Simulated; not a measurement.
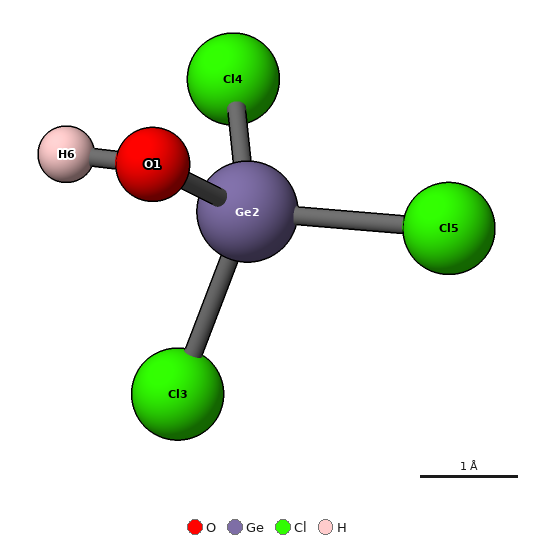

**Figure 1.** The input geometry (ball-and-stick view, seen at a tilt; atoms are numbered from 1 in the order of the input). Sticks mark near contacts.

## Run report: GeHCl3O, geometry relaxation

System: GeHCl3O, SMILES [OH][Ge]([Cl])([Cl])[Cl].
Method: RKS PBE-D4/def2-SVP.

The geometry: force-field start. Figures and captions count atoms from 1; the log counts them from 0 in places.

## Input
```yaml
crystal:
  periodic: [false, false, false]
  atoms:
    - {symbol: O, position_ang: [-0.957100, 0.506700, 1.011100]}
    - {symbol: Ge, position_ang: [0.190100, 0.069200, -0.239300]}
    - {symbol: Cl, position_ang: [1.843500, -0.894200, 0.707800]}
    - {symbol: Cl, position_ang: [-0.649300, -1.288100, -1.645100]}
    - {symbol: Cl, position_ang: [0.883500, 1.825200, -1.312800]}
    - {symbol: H, position_ang: [-1.268700, -0.282800, 1.432200]}
basis:
  gaussian: {orbitals: def2-SVP}
hamiltonian: {xc: pbe, dispersion: d4}
relax: {f_tol: 0.03, max_steps: 200}
```

Launched with:
```bash
dft run in.yaml --threads 4 --pin off --events-out ev --progress --plain --max-ram 10444MiB
```

## What the program printed
```
Functional definition: PBE
  name "PBE"
  cite "Perdew, Burke & Ernzerhof, Phys. Rev. Lett. 77, 3865 (1996) doi:10.1103/PhysRevLett.77.3865"
  parent pbe
  parameter kappa = 0.804
  parameter beta = 0.06672455060314922
  exchange = pbe_x(kappa = kappa, mu = beta*pi^2/3)
  correlation = pbe_c(beta = beta)
1137 factors; their error is unknown
mean field evaluation 1: about -96101.0442 eV, gradient 6.0e1 eV
mean field evaluation 2: about -96045.2668 eV, gradient 1.7e2 eV
mean field evaluation 4: about -96106.6829 eV, gradient 1.5e1 eV
mean field evaluation 8: about -96107.1335 eV, gradient 6.2e-2 eV
mean field evaluation 16: about -96107.0632 eV, gradient 3.3e-5 eV
mean field -96107.06316281 eV, -3531.8694275261 hartree, gradient 3.3e-5 eV, S^2 0.000000; 0 other end points of the search recorded, 0 dependent functions left out
the calculation of the forces begins
reference -96107.06319093 eV, -3531.8694285594 hartree; 46, 46 occupied and 59, 59 virtual orbitals, 1137 factors
relax step   1: F+E_penalty+E_count = -96107.29333995 eV  Δ(F+E_penalty+E_count) = +0.000e0 eV  max|allowed force component| = 1.599e0 eV/Å  Δτ_max = 0.0000 Å  (27 SCF iters, accepted)
these checks for a lower state are left out or cut short: starts, cluster_reference, orbital_swaps, neighbouring_geometries, increment
1137 factors; their error is unknown
mean field -96107.13235412 eV, -3531.8719702598 hartree, gradient 5.3e-6 eV, S^2 0.000000; 0 other end points of the search recorded, 0 dependent functions left out
the calculation of the forces begins
reference -96107.13238224 eV, -3531.8719712934 hartree; 46, 46 occupied and 59, 59 virtual orbitals, 1137 factors
relax step   2: F+E_penalty+E_count = -96107.36103952 eV  Δ(F+E_penalty+E_count) = -6.770e-2 eV  max|allowed force component| = 2.863e-1 eV/Å  Δτ_max = 0.1026 Å  (29 SCF iters, accepted)
these checks for a lower state are left out or cut short: starts, cluster_reference, orbital_swaps, neighbouring_geometries, increment
1137 factors; their error is unknown
mean field -96107.13933699 eV, -3531.8722268755 hartree, gradient 4.9e-5 eV, S^2 0.000000; 0 other end points of the search recorded, 0 dependent functions left out
the calculation of the forces begins
reference -96107.13936510 eV, -3531.8722279087 hartree; 46, 46 occupied and 59, 59 virtual orbitals, 1137 factors
relax step   3: F+E_penalty+E_count = -96107.36811125 eV  Δ(F+E_penalty+E_count) = -7.072e-3 eV  max|allowed force component| = 1.474e-1 eV/Å  Δτ_max = 0.0408 Å  (25 SCF iters, accepted)
these checks for a lower state are left out or cut short: starts, cluster_reference, orbital_swaps, neighbouring_geometries, increment
1137 factors; their error is unknown
mean field evaluation 32: about -96107.1403 eV, gradient 5.0e-2 eV
mean field -96107.14030192 eV, -3531.8722623360 hartree, gradient 3.7e-5 eV, S^2 0.000000; 0 other end points of the search recorded, 0 dependent functions left out
the calculation of the forces begins
reference -96107.14033006 eV, -3531.8722633701 hartree; 46, 46 occupied and 59, 59 virtual orbitals, 1137 factors
relax step   4: F+E_penalty+E_count = -96107.36911590 eV  Δ(F+E_penalty+E_count) = -1.005e-3 eV  max|allowed force component| = 7.807e-2 eV/Å  Δτ_max = 0.0156 Å  (26 SCF iters, accepted)
these checks for a lower state are left out or cut short: starts, cluster_reference, orbital_swaps, neighbouring_geometries, increment
1137 factors; their error is unknown
mean field -96107.14061178 eV, -3531.8722737235 hartree, gradient 3.6e-5 eV, S^2 0.000000; 0 other end points of the search recorded, 0 dependent functions left out
the calculation of the forces begins
reference -96107.14063992 eV, -3531.8722747576 hartree; 46, 46 occupied and 59, 59 virtual orbitals, 1137 factors
relax step   5: F+E_penalty+E_count = -96107.36946263 eV  Δ(F+E_penalty+E_count) = -3.467e-4 eV  max|allowed force component| = 3.318e-3 eV/Å  Δτ_max = 0.0052 Å  (26 SCF iters, accepted)
```

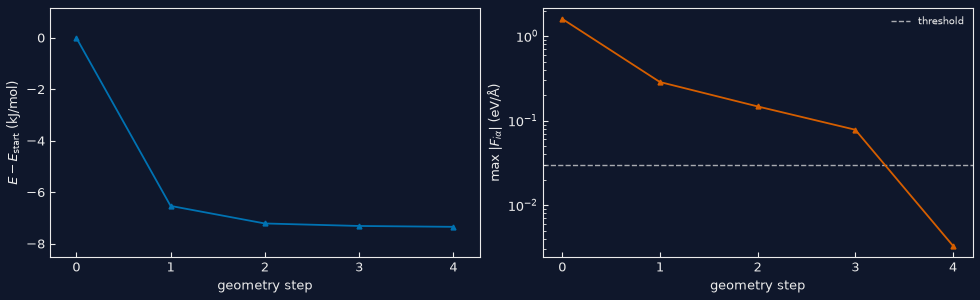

**Figure 2.** Progress of the relaxation, step by step (the first geometry is step 0 here and step 1 in the log).

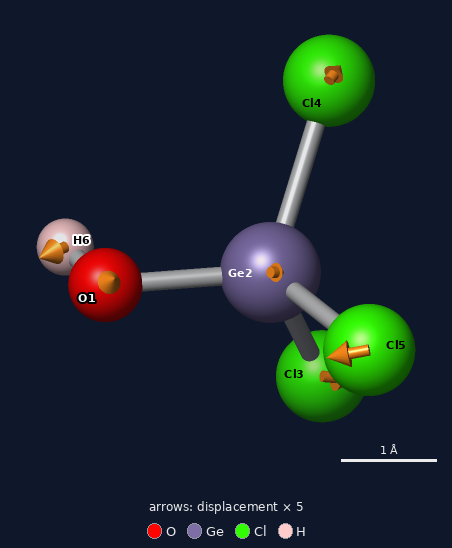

**Figure 3.** The starting structure with the displacements as orange arrows, magnified 5 times (ball-and-stick view, seen at a tilt). The two geometries are laid on each other by the best rigid fit. Cl5 moves most after the best rigid fit: 0.092 Å. By element the largest moves are Cl 0.092 Å, H 0.077 Å, O 0.064 Å, Ge 0.040 Å. Among the contacts that change: Ge2–Cl5 2.172 → 2.139 Å, O1–H6 0.947 → 0.978 Å, Ge2–Cl4 2.127 → 2.156 Å, Ge2–Cl3 2.135 → 2.156 Å. Among the angles that change: O1–Ge2–Cl5 111.1° → 105.7°, O1–Ge2–Cl3 107.6° → 111.3°. The energy falls by 7.34 kJ/mol in 4 geometry steps. Largest force component: 1.6 eV/Å at the start, 0.0033 eV/Å at the end. (Atoms are counted from 1 in the order of the input.)

```
1137 factors; their error is unknown
mean field -96107.14061178 eV, -3531.8722737235 hartree, gradient 3.6e-5 eV, S^2 0.000000; 1 other end points of the search recorded, 0 dependent functions left out
the calculation of the forces begins
reference -96107.14063992 eV, -3531.8722747576 hartree; 46, 46 occupied and 59, 59 virtual orbitals, 1137 factors
Total energy: -96107.36949077 eV, -3531.8806848710 hartree
Atom 0 at    -0.971875     0.546933     0.963499 Å, force     0.001970     0.001194    -0.002927 eV/Å
Atom 1 at     0.218287     0.041413    -0.247747 Å, force    -0.003318    -0.001528     0.002570 eV/Å
Atom 2 at     1.908247    -0.929897     0.674197 Å, force     0.000731    -0.001100     0.000028 eV/Å
Atom 3 at    -0.644249    -1.334469    -1.666422 Å, force     0.000265    -0.000554     0.000661 eV/Å
Atom 4 at     0.837451     1.835486    -1.234198 Å, force     0.000015     0.002655    -0.000104 eV/Å
Atom 5 at    -1.305860    -0.223467     1.464572 Å, force     0.000336    -0.000668    -0.000228 eV/Å
Dipole moment:    -0.158501    -0.202874     0.209192 e Å
```

## Trajectory as extended XYZ (Å, eV, eV/Å), 5 frames, from step=1 to step=5
```
6
Properties=species:S:1:pos:R:3:forces:R:3 step=1 energy=-96107.29334
O    -0.9571    0.5067    1.0111    0.1440   1.5991  -0.5268
Ge    0.1901    0.0692   -0.2393    0.5762   0.5170  -0.4214
Cl    1.8435   -0.8942    0.7078    0.3801  -0.1826   0.1179
Cl   -0.6493   -1.2881   -1.6451   -0.2479  -0.3202  -0.3306
Cl    0.8835    1.8252   -1.3128   -0.2566  -0.3222   0.3647
H    -1.2687   -0.2828    1.4322   -0.5958  -1.2910   0.7962
6
Properties=species:S:1:pos:R:3:forces:R:3 step=2 energy=-96107.36104
O    -0.9954    0.5532    0.9368    0.0240  -0.1049   0.1354
Ge    0.2186    0.0242   -0.2346    0.1289   0.2740  -0.2863
Cl    1.9225   -0.9304    0.6808   -0.0772  -0.0100   0.0144
Cl   -0.6548   -1.3224   -1.6700    0.0224  -0.0809  -0.0025
Cl    0.8315    1.8292   -1.2245    0.0073  -0.0963   0.0403
H    -1.2803   -0.2179    1.4655   -0.1054   0.0180   0.0987
6
Properties=species:S:1:pos:R:3:forces:R:3 step=3 energy=-96107.36811
O    -0.9706    0.5514    0.9691   -0.0097  -0.0932   0.0021
Ge    0.2142    0.0385   -0.2447    0.0730   0.1474  -0.0737
Cl    1.9055   -0.9241    0.6818    0.0021  -0.0236  -0.0017
Cl   -0.6496   -1.3293   -1.6680   -0.0084  -0.0255   0.0057
Cl    0.8400    1.8321   -1.2396   -0.0238  -0.0606   0.0384
H    -1.2976   -0.2326    1.4554   -0.0331   0.0555   0.0293
6
Properties=species:S:1:pos:R:3:forces:R:3 step=4 energy=-96107.36912
O    -0.9687    0.5482    0.9659   -0.0278  -0.0035   0.0155
Ge    0.2162    0.0372   -0.2455    0.0677   0.0781  -0.0666
Cl    1.9100   -0.9278    0.6755   -0.0040  -0.0126  -0.0005
Cl   -0.6447   -1.3328   -1.6696   -0.0065  -0.0139   0.0080
Cl    0.8365    1.8339   -1.2349   -0.0147  -0.0429   0.0249
H    -1.3073   -0.2227    1.4626   -0.0149  -0.0052   0.0186
6
Properties=species:S:1:pos:R:3:forces:R:3 step=5 energy=-96107.36946
O    -0.9719    0.5469    0.9635    0.0020   0.0012  -0.0029
Ge    0.2183    0.0414   -0.2477   -0.0033  -0.0015   0.0026
Cl    1.9082   -0.9299    0.6742    0.0007  -0.0011   0.0000
Cl   -0.6442   -1.3345   -1.6664    0.0003  -0.0006   0.0007
Cl    0.8375    1.8355   -1.2342    0.0000   0.0027  -0.0001
H    -1.3059   -0.2235    1.4646    0.0003  -0.0007  -0.0002
```

## Summary

```csv
quantity,value
outcome,converged
total energy,−96107.3695 eV
mean-field energy,−96107.1406 eV
dispersion energy,−0.2289 eV
SCF solution under orbital rotations,stable
largest force (length of the vector) at the end,0.004 eV/Å
dipole moment,1.59 D
hardware,"4 threads of Arm Neoverse V1, 23 GiB of memory available, shared host"
wall time,7 s (CPU time 23 s)
peak memory,0.17 GiB
```
